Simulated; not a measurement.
**Fluorite-type ScH2, an end member of the LuH2–ScH2 series (96 atoms): cost and accuracy of settings**

Aim: see how far forces, energy and pressure of fluorite-type ScH2, an end member of the LuH2–ScH2 series (96 atoms) move when the settings change, and what each change costs. A setting counts as converged where the r.m.s. difference of forces stays under 1 % of the r.m.s. force.

Method: Kohn-Sham DFT, PBE, PAW (set soft_2), plane waves.

## Step 1: The structure

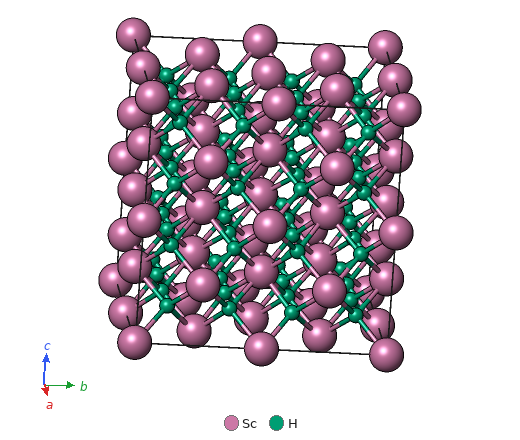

The starting structure, seen slightly off an axis (scandium pink, hydrogen teal). Some periodic images of atoms are drawn too.

The cell holds 96 atoms: 32 Sc and 64 H. Cell: a = 9.566 Å, b = 9.566 Å, c = 9.566 Å, α = 90.0°, β = 90.0°, γ = 90.0°. It derives from LuH2 (fluorite-type), repeated 2×2×2. Fluorite-type LuH2, 2 x 2 x 2 conventional cells, 32 of 32 Lu sites given to Sc at random (x = 1.000), lattice by Vegard's rule (a = 4.783 Å); not relaxed, displaced by a Gaussian of 0.02 Å.

## Step 2: Plane-wave single point

The first run fixes the reference, at a cutoff of 420 eV.

Input file input.yaml:

```yaml
crystal:
  lattice:
    - [9.5664, 0.0, 0.0]
    - [0.0, 9.5664, 0.0]
    - [0.0, 0.0, 9.5664]
  atoms:
    - { symbol: Sc, position: [0.99823, 0.99807, 0.00131] }
    - { symbol: H, position: [0.1227, 0.1254, 0.12487] }
    - { symbol: H, position: [0.37341, 0.37564, 0.37387] }
    - { symbol: Sc, position: [0.99848, 0.25218, 0.24846] }
    - { symbol: H, position: [0.12523, 0.37845, 0.37295] }
    - { symbol: H, position: [0.37537, 0.12306, 0.12578] }
    - { symbol: Sc, position: [0.24603, 0.99931, 0.25031] }
    - { symbol: H, position: [0.37102, 0.12749, 0.3729] }
    - { symbol: H, position: [0.12473, 0.37665, 0.12778] }
    - { symbol: Sc, position: [0.24986, 0.25288, 0.99882] }
    - { symbol: H, position: [0.37785, 0.37483, 0.12379] }
    - { symbol: H, position: [0.12458, 0.12993, 0.37539] }
    - { symbol: Sc, position: [0.00201, 0.00069, 0.50002] }
    - { symbol: H, position: [0.12117, 0.12389, 0.62412] }
    - { symbol: H, position: [0.37562, 0.37845, 0.87799] }
    - { symbol: Sc, position: [0.9973, 0.24891, 0.74966] }
    - { symbol: H, position: [0.12742, 0.37786, 0.87609] }
    - { symbol: H, position: [0.37863, 0.1234, 0.6254] }
    - { symbol: Sc, position: [0.2533, 0.00089, 0.74668] }
    - { symbol: H, position: [0.3733, 0.12535, 0.87535] }
    - { symbol: H, position: [0.1254, 0.37926, 0.62355] }
    - { symbol: Sc, position: [0.2507, 0.25093, 0.49916] }
    - { symbol: H, position: [0.37685, 0.37357, 0.6218] }
    - { symbol: H, position: [0.12487, 0.12917, 0.87561] }
    - { symbol: Sc, position: [0.99914, 0.5013, 0.00058] }
    - { symbol: H, position: [0.12655, 0.62297, 0.12613] }
    - { symbol: H, position: [0.3732, 0.87239, 0.37728] }
    - { symbol: Sc, position: [0.0021, 0.7538, 0.25052] }
    - { symbol: H, position: [0.12284, 0.87317, 0.37578] }
    - { symbol: H, position: [0.37383, 0.62141, 0.12242] }
    - { symbol: Sc, position: [0.24914, 0.49941, 0.24862] }
    - { symbol: H, position: [0.37294, 0.62398, 0.37612] }
    - { symbol: H, position: [0.12449, 0.87357, 0.1221] }
    - { symbol: Sc, position: [0.2519, 0.75226, 0.00116] }
    - { symbol: H, position: [0.3772, 0.87752, 0.12415] }
    - { symbol: H, position: [0.12447, 0.62393, 0.3711] }
    - { symbol: Sc, position: [0.99684, 0.50115, 0.4994] }
    - { symbol: H, position: [0.12302, 0.62332, 0.62578] }
    - { symbol: H, position: [0.37508, 0.87189, 0.87138] }
    - { symbol: Sc, position: [0.99961, 0.74996, 0.74842] }
    - { symbol: H, position: [0.12211, 0.87636, 0.87438] }
    - { symbol: H, position: [0.37726, 0.62565, 0.62778] }
    - { symbol: Sc, position: [0.25256, 0.49869, 0.7514] }
    - { symbol: H, position: [0.3719, 0.62567, 0.87202] }
    - { symbol: H, position: [0.12358, 0.87679, 0.62766] }
    - { symbol: Sc, position: [0.24914, 0.74687, 0.49637] }
    - { symbol: H, position: [0.37177, 0.87466, 0.62212] }
    - { symbol: H, position: [0.12155, 0.62699, 0.87603] }
    - { symbol: Sc, position: [0.50373, 0.99946, 0.99627] }
    - { symbol: H, position: [0.62488, 0.12405, 0.1235] }
    - { symbol: H, position: [0.87375, 0.37706, 0.37209] }
    - { symbol: Sc, position: [0.49758, 0.24799, 0.25295] }
    - { symbol: H, position: [0.6268, 0.37283, 0.37252] }
    - { symbol: H, position: [0.87747, 0.12684, 0.12693] }
    - { symbol: Sc, position: [0.75001, 0.99973, 0.24855] }
    - { symbol: H, position: [0.87605, 0.12628, 0.3734] }
    - { symbol: H, position: [0.62178, 0.37367, 0.12721] }
    - { symbol: Sc, position: [0.74848, 0.25301, 0.99803] }
    - { symbol: H, position: [0.8752, 0.37436, 0.12722] }
    - { symbol: H, position: [0.62756, 0.12799, 0.37499] }
    - { symbol: Sc, position: [0.50145, 0.0013, 0.49779] }
    - { symbol: H, position: [0.62638, 0.12557, 0.62565] }
    - { symbol: H, position: [0.87783, 0.37731, 0.87441] }
    - { symbol: Sc, position: [0.50169, 0.2519, 0.74807] }
    - { symbol: H, position: [0.62654, 0.37378, 0.87092] }
    - { symbol: H, position: [0.87776, 0.12155, 0.62439] }
    - { symbol: Sc, position: [0.74972, 0.00093, 0.74928] }
    - { symbol: H, position: [0.8742, 0.12657, 0.87362] }
    - { symbol: H, position: [0.6292, 0.37416, 0.6273] }
    - { symbol: Sc, position: [0.74855, 0.25052, 0.50103] }
    - { symbol: H, position: [0.87694, 0.37353, 0.62014] }
    - { symbol: H, position: [0.62719, 0.12596, 0.87331] }
    - { symbol: Sc, position: [0.49953, 0.49847, 0.99817] }
    - { symbol: H, position: [0.62507, 0.62351, 0.12642] }
    - { symbol: H, position: [0.8751, 0.87917, 0.3754] }
    - { symbol: Sc, position: [0.49743, 0.75307, 0.24844] }
    - { symbol: H, position: [0.62089, 0.87027, 0.37342] }
    - { symbol: H, position: [0.87485, 0.62315, 0.12342] }
    [... 12 atom lines left out ...]
    - { symbol: Sc, position: [0.75242, 0.5009, 0.75001] }
    - { symbol: H, position: [0.87651, 0.6243, 0.8736] }
    - { symbol: H, position: [0.62494, 0.87128, 0.62244] }
    - { symbol: Sc, position: [0.74853, 0.74717, 0.50504] }
    - { symbol: H, position: [0.87295, 0.87516, 0.62413] }
    - { symbol: H, position: [0.62555, 0.62515, 0.87552] }
kpoints:
  mp_grid: { grid: [2, 2, 2] }
hamiltonian:
  xc: pbe
scf:
  occupations: { method: gaussian, width: 0.05 }
output:
  forces: true
  stress: true
  populations: intrinsic
  dos:
    method: { smearing: { sigma: 0.1 } }
    de: 0.1
    projected: { site_lists: { H: [H], Sc: [Sc] } }
  eigenvalues: true
  write_density: true
  write_potential: true
  volumetric_format: npy
  elf: true
```

The run is started by

```console
dft run input.yaml --threads 4 --pin off --max-ram 8192MiB --backend cpu --events-out ev --progress --plain --runs-dir out
```

Numbers of over 12 decimals in the logs are rounded to 6 here.

The log of the run:

```text
Engine: dft, aarch64-unknown-linux-gnu
Pseudopotentials: kind: paw
Pseudopotential: Sc, paw, valence charge 11, recommended cutoff 420 eV (normal), Sc.paw
Pseudopotential: H, paw, valence charge 1, recommended cutoff 420 eV (normal), H.paw
Functional definition: PBE
  parameter kappa = 0.804
  parameter beta = 0.066725
  exchange = pbe_x(kappa = kappa, mu = beta*pi^2/3)
  correlation = pbe_c(beta = beta)
Crystal: 96 atoms, lattice volume = 875.479 Å³
Basis set: ecut = 420 eV, 17071 PW (Γ), exchange–correlation on 128×128×128 points (8 copies of the dense FFT grid, shifted against one another)
Bands: 304, of which v1, the nominal top of the filled ones, is band 208 counted from 1 (207 counted from 0)
Symmetry: 1 space group operations
Space group: P1 (ITA 1), of the structure as read, at distance tolerance 9.6e-5 Å
k-points: 8
Non-local potential: Sc, projectors of the file, l = 0: 3, l = 1: 2, l = 2: 3, l = 3: 1
Non-local potential: H, projectors of the file, l = 0: 2, l = 1: 1
PAW form: soft (Blöchl's): semilocal exchange-correlation on the pseudo side does not see the compensation charge
PAW one-centre angular grid: Sc, 590 points (default); XC on 64 Gauss nodes
PAW one-centre angular grid: H, 110 points (default); XC on 64 Gauss nodes
Initial density: superposition of atomic densities (neutral atoms: chi_scale 0, normalization atom), corrected by the library's trained network
Initial wavefunctions: pseudopotential atomic-orbital guess
Functional: x = pbe(κ = 0.804, μ = 0.219515), c = pbe(β = 0.066725)
SCF iter   1: F=—  HF=-69426.627686 eV  |F-HF|=—  |Δ(HF+E_count)|=         —  Δρ=9.36e-4  dr2=1.32e-2  ethr=1.77e-3  ⟨swp⟩=5.1  Hψ=8834  notcnv=0  defer=91
preconditioner: auto → Kerker (q_TF=auto, 2.410 Å⁻¹)  [metal: Δε(μ)=0.007 eV  Ē_g=6.376 eV  σ=0.050 eV  W_gap=0.08  n_scr=202 (ndim 8)  ℏωp=15.9 eV  f_vac=0.000  D(μ)=44.09/eV (n_scr^D=436)]
SCF iter   2: F=—  HF=-69426.622612 eV  |F-HF|=—  |Δ(HF+E_count)|=   5.07e-3  Δρ=5.14e-4  dr2=4.76e-3  ethr=3.18e-6  ⟨swp⟩=1.9  Hψ=2899  notcnv=0  defer=192
SCF iter   3: F=—  HF=-69426.624373 eV  |F-HF|=—  |Δ(HF+E_count)|=   1.76e-3  Δρ=1.13e-4  dr2=1.97e-4  ethr=1.14e-6  ⟨swp⟩=2.0  Hψ=2271  notcnv=0  defer=192
SCF iter   4: F=—  HF=-69426.624346 eV  |F-HF|=—  |Δ(HF+E_count)|=   2.74e-5  Δρ=4.37e-5  dr2=2.83e-5  ethr=4.73e-8  ⟨swp⟩=2.0  Hψ=2261  notcnv=0  defer=192
SCF iter   5: F=—  HF=-69426.626064 eV  |F-HF|=—  |Δ(HF+E_count)|=   1.72e-3  Δρ=9.62e-6  dr2=1.39e-6  ethr=6.81e-9  ⟨swp⟩=2.0  Hψ=2345  notcnv=0  defer=192
SCF iter   6: F=-69426.626064 eV  HF=-69426.626064 eV  |F-HF|=2.91e-8  |Δ(HF+E_count)|=   1.50e-9  Δρ=2.16e-6  dr2=6.22e-8  ethr=2.40e-11  ⟨swp⟩=10.4  Hψ=15447  notcnv=0
SCF 1 converged in 6 iterations: F = -69426.626064 eV  dr2 = 6.22e-8
  greatest PAW one-centre occupation: 0.998 electrons in one spin orbital (limit 2), on the Sc atom at site 30 (counted from 0), in its partial waves of l = 0
SCF converged after 6 iterations
Free energy (F): -69426.626064 eV
Harris-Foulkes:  -69426.626064 eV  (|F-HF|=2.91e-8)
Internal energy: -69426.569350 eV  (E = F + TS)
E sigma→0 (E₀):  -69426.597707 eV
Entropy (-TS):   -0.056714 eV (-0.591 meV/atom)
Fermi energy:    9.084283 eV
--- Per-component energies (eV) ---
  E_band       = -5416.257724
  E_kinetic    = 9307.893989
  E_local      = -27065.078501  (includes V_loc(G=0)·N_el)
  E_nonlocal   = 2688.874679
  E_hartree    = 9172.913976
  E_xc         = -3973.863727
  E_vxc        = -4958.225704  (∫ρ·V_xc dr)
  E_paw        = -30595.402264  (= ΣΔE_a)
  E_vpaw       = -3735.486004  (= ΣTr[D̂ρ^β])
  E_aug_tail   = -0.081993  (compensation charges beyond the density's cutoff)
  E_ewald      = -28961.825509
  E_smearing   = -0.056714  (= −TS)
  E_closure    = -0.000000  (closes the sum)
  Σ components = -69426.626064   (vs F -69426.626064, Δ=0.00e0)
--- Forces (eV/Å), atoms counted from 1 ---
  atom   1  Sc     0.07144086     0.28654341    -0.22899756
  atom   2  H      0.06660788     0.01369823    -0.03491346
  atom   3  H      0.06034478     0.01202636     0.03801079
  atom   4  Sc     0.17152316    -0.13743639     0.17766296
  atom   5  H     -0.06578785    -0.10786713     0.09642620
  atom   6  H     -0.05177375     0.04025214    -0.07529841
  atom   7  Sc     0.25002583     0.11594745    -0.04703543
  atom   8  H      0.08122711    -0.16845612     0.08982293
  atom   9  H     -0.01473414    -0.05201656    -0.16000807
  atom  10  Sc     0.03892189    -0.25475810     0.16104438
  atom  11  H     -0.10566026    -0.01786406     0.06997388
  atom  12  H     -0.01769251    -0.14171225    -0.03079308
  atom  13  Sc    -0.23374040    -0.05029455    -0.10766597
  atom  14  H      0.20364651     0.10401072     0.03856073
[...]
atom  95  H      0.08552089    -0.00301840     0.01685830
  atom  96  H     -0.05199047     0.01076564    -0.05288425
  max |Σ_I F_I| component: 1.12e-5 eV/Å
--- Stress (GPa, compression-positive) ---
       -0.525486       0.158881       0.018197
        0.158881      -0.520701       0.114676
        0.018197       0.114676      -0.525179
  P = ⅓ Tr σ = -0.5238 GPa (-5.238 kbar)
--- Band table (eV; the first three rows and the last of 8) ---
  k-point 0: bands = ["-40.3531", "-40.3396", "-40.3331", "-40.3292", [... 288 levels ...], "12.7153", "12.7164", "12.7189", "12.7194", "12.7213", "12.7225", "12.7236", "12.7268", "12.7278", "12.7298", "12.7325", "12.9733"]
[...]
--- intrinsic populations: 96 sites ---
  site symbol       q [e]
     0     Sc     10.4551
     1      H      1.2728
     2      H      1.2700
[...]
95      H      1.2726
  spilling = 0.000000 (of n_electrons = 416.000000)
```

Run time: 2.6 min. Hardware: 4 threads of Arm Neoverse N1, shared host; peak memory 5.6 GiB; 10 min of CPU time.

Reading the cycles: dr2 is the Hartree energy of the density residual (eV), the measure of convergence; HF is the Harris–Foulkes estimate of the energy, which meets the free energy F at convergence.

The run gave:

| Property | Result |
| --- | --- |
| free energy | -69426.6261 eV |
| free energy per atom | -723.1940 eV/atom |
| SCF cycles | 6 |
| pressure | -0.5238 GPa |
| r.m.s. force component | 0.1358 eV/Å |
| longest force | 0.7134 eV/Å |
| Fermi energy | 9.084 eV |
| levels partly filled by over 2 per cent | 24 |

The r.m.s. force component of 0.14 eV/Å and the pressure of -0.52 GPa set the scale for the differences below.

## Step 3: Γ point alone

Dropping to Γ tests how far the cell itself samples the zone.

input.yaml, the sections that differ from step 2:

```yaml
kpoints:
  mp_grid: { grid: [1, 1, 1] }
output:
  forces: true
  stress: true
  populations: true
  dos:
    method: { smearing: { sigma: 0.08 } }
    de: 0.1
    projected: { site_lists: { H: [H], Sc: [Sc] } }
  eigenvalues: true
# crystal, hamiltonian, scf: as in step 2
```

The log of the run:

```text
[...]
Crystal: 96 atoms, lattice volume = 875.479 Å³
Basis set: ecut = 420 eV, 17071 PW (Γ), exchange–correlation on 128×128×128 points (8 copies of the dense FFT grid, shifted against one another)
Bands: 304, of which v1, the nominal top of the filled ones, is band 208 counted from 1 (207 counted from 0)
Symmetry: 1 space group operations
[...]
k-points: 1
[...]
SCF iter   1: F=—  HF=-69421.889270 eV  |F-HF|=—  |Δ(HF+E_count)|=         —  Δρ=3.68e-3  dr2=1.66e-1  ethr=1.77e-3  ⟨swp⟩=4.0  Hψ=1089  notcnv=0
[...]
SCF iter   7: F=-69421.862452 eV  HF=-69421.862452 eV  |F-HF|=9.26e-9  |Δ(HF+E_count)|=   9.01e-8  Δρ=1.57e-6  dr2=2.81e-8  ethr=2.40e-11  ⟨swp⟩=9.0  Hψ=1222  notcnv=0
SCF 1 converged in 7 iterations: F = -69421.862452 eV  dr2 = 2.81e-8
[...]
SCF converged after 7 iterations
Free energy (F): -69421.862452 eV
[...]
Internal energy: -69421.564052 eV  (E = F + TS)
E sigma→0 (E₀):  -69421.713252 eV
Entropy (-TS):   -0.298400 eV (-3.108 meV/atom)
Fermi energy:    9.405397 eV
[...]
--- Forces (eV/Å), atoms counted from 1 ---
  atom   1  Sc     0.02666968     0.22074352    -0.03889125
  atom   2  H      0.09493791    -0.04722454    -0.02982075
  atom   3  H      0.15141341    -0.01186713    -0.02141704
  atom   4  Sc     0.05525215    -0.07561265     0.16283558
  atom   5  H     -0.03836082    -0.10675036     0.11256487
  atom   6  H     -0.06581604     0.03436570    -0.04914650
  atom   7  Sc     0.20200838     0.12868548    -0.05364904
  atom   8  H      0.14237808    -0.20244545     0.02812877
  atom   9  H     -0.00041729    -0.10305757    -0.16643849
  atom  10  Sc    -0.03206070    -0.26447261     0.22180538
  atom  11  H     -0.09145476    -0.07081625     0.01703814
  atom  12  H      0.04947727    -0.18156805    -0.01844168
  atom  13  Sc    -0.13888951    -0.05596326    -0.21357032
  atom  14  H      0.20170064     0.15596198    -0.01017245
[...]
atom  95  H      0.05600925    -0.06461463    -0.05680817
  atom  96  H      0.03509820    -0.00678203    -0.06330830
  max |Σ_I F_I| component: 1.39e-5 eV/Å
--- Stress (GPa, compression-positive) ---
        0.757537       0.009338      -0.006718
        0.009338       0.749511       0.023014
       -0.006718       0.023014       0.757058
  P = ⅓ Tr σ = 0.7547 GPa (7.547 kbar)
--- Band table (eV) ---
[...]
--- Löwdin populations: 96 sites ---
  site symbol       q [e]
     0     Sc     10.3746
     1      H      1.2775
     2      H      1.2763
[...]
95      H      1.2769
  spilling = 0.005523 (of n_electrons = 416.000000)
```

Wall time 15 s (4 threads); peak memory 1.1 GiB; 57 s of CPU time.

Forces differ from the reference by 73 meV/Å r.m.s., 53 % of their size, far over a tolerance of 1 %; the energy by +50 meV/atom and the pressure by +1.3 GPa. The setting is coarser than the default on purpose.

## Step 4: Own harder PAW set (800 eV)

Another set of potentials is tried, to see how much of the result hangs on them. Both sets freeze the same number of core electrons. Besides, the cutoff goes from 420 to 800 eV.

This step: Kohn-Sham DFT, PBE, PAW (dft set), plane waves.

input.yaml, the sections that differ from step 3:

```yaml
kpoints:
  mp_grid: { grid: [2, 2, 2] }
hamiltonian:
  xc: pbe
  pseudopotentials: { kind: paw, source: dft }
output:
  forces: true
  stress: true
  populations: intrinsic
  dos:
    method: { smearing: { sigma: 0.1 } }
    de: 0.1
    projected: { site_lists: { H: [H], Sc: [Sc] } }
  eigenvalues: true
# crystal, scf: as in step 3
```

The log of the run:

```text
[...]
Crystal: 96 atoms, lattice volume = 875.479 Å³
Basis set: ecut = 800 eV, 45025 PW (Γ), exchange–correlation on 180×180×180 points (8 copies of the dense FFT grid, shifted against one another)
Bands: 304, of which v1, the nominal top of the filled ones, is band 208 counted from 1 (207 counted from 0)
Symmetry: 1 space group operations
[...]
k-points: 8
[...]
SCF iter   1: F=—  HF=-69448.193407 eV  |F-HF|=—  |Δ(HF+E_count)|=         —  Δρ=8.75e-2  dr2=6.07e1  ethr=3.10e-3  ⟨swp⟩=5.6  Hψ=7992  notcnv=0  defer=223
[...]
SCF iter   9: F=—  HF=-69426.951569 eV  |F-HF|=—  |Δ(HF+E_count)|=   1.91e-7  Δρ=4.72e-6  dr2=4.61e-7  ethr=7.94e-10  ⟨swp⟩=2.0  Hψ=2288  notcnv=0  defer=661
SCF iter  10: F=-69426.951569 eV  HF=-69426.951569 eV  |F-HF|=3.65e-8  |Δ(HF+E_count)|=   2.16e-8  Δρ=1.41e-6  dr2=5.02e-8  ethr=2.40e-11  ⟨swp⟩=12.1  Hψ=12939  notcnv=0
SCF 1 converged in 10 iterations: F = -69426.951569 eV  dr2 = 5.02e-8
[...]
SCF converged after 10 iterations
Free energy (F): -69426.951569 eV
[...]
Internal energy: -69426.894856 eV  (E = F + TS)
E sigma→0 (E₀):  -69426.923213 eV
Entropy (-TS):   -0.056713 eV (-0.591 meV/atom)
Fermi energy:    8.988064 eV
[...]
Σ components = -69426.951569   (vs F -69426.951569, Δ=0.00e0)
--- Forces (eV/Å), atoms counted from 1 ---
  atom   1  Sc     0.07144670     0.28689344    -0.22925693
  atom   2  H      0.06651768     0.01377486    -0.03498919
  atom   3  H      0.06032233     0.01213457     0.03803210
  atom   4  Sc     0.17169397    -0.13752263     0.17784729
[...]
atom  96  H     -0.05207270     0.01076453    -0.05289665
  max |Σ_I F_I| component: 8.08e-6 eV/Å
--- Stress (GPa, compression-positive) ---
       -0.518500       0.158995       0.018168
        0.158995      -0.513741       0.114756
        0.018168       0.114756      -0.518193
  P = ⅓ Tr σ = -0.5168 GPa (-5.168 kbar)
--- Band table (eV; the first three rows and the last of 8) ---
[...]
--- intrinsic populations: 96 sites ---
  site symbol       q [e]
     0     Sc     10.4482
     1      H      1.2762
     2      H      1.2734
[...]
95      H      1.2760
  spilling = 0.000000 (of n_electrons = 416.000000)
```

The job ended after 7.6 min (4 threads; peak memory 5.9 GiB).

The program notes that it cut back its work space to fit the memory limit.

Keys that differ from the reference: hamiltonian.pseudopotentials.kind = "paw" and hamiltonian.pseudopotentials.source = "dft".

Forces differ from the reference by 0.14 meV/Å r.m.s., 0.10 % of their size. It took 7.6 min and 10 cycles; the reference's time can't be set against it, since the two runs asked for unlike analyses.

(Continued in part 2 of 3.)

[Logs are printed without paths, hosts, clocks, repeated set-up lines and the standing remarks that a program may print on its own settings, such as how far it seeks lower states.]

[Hosts, paths, dates, database ids (printed as entryN), source tags and the programs' standing remarks are cut or masked in the printed files.]
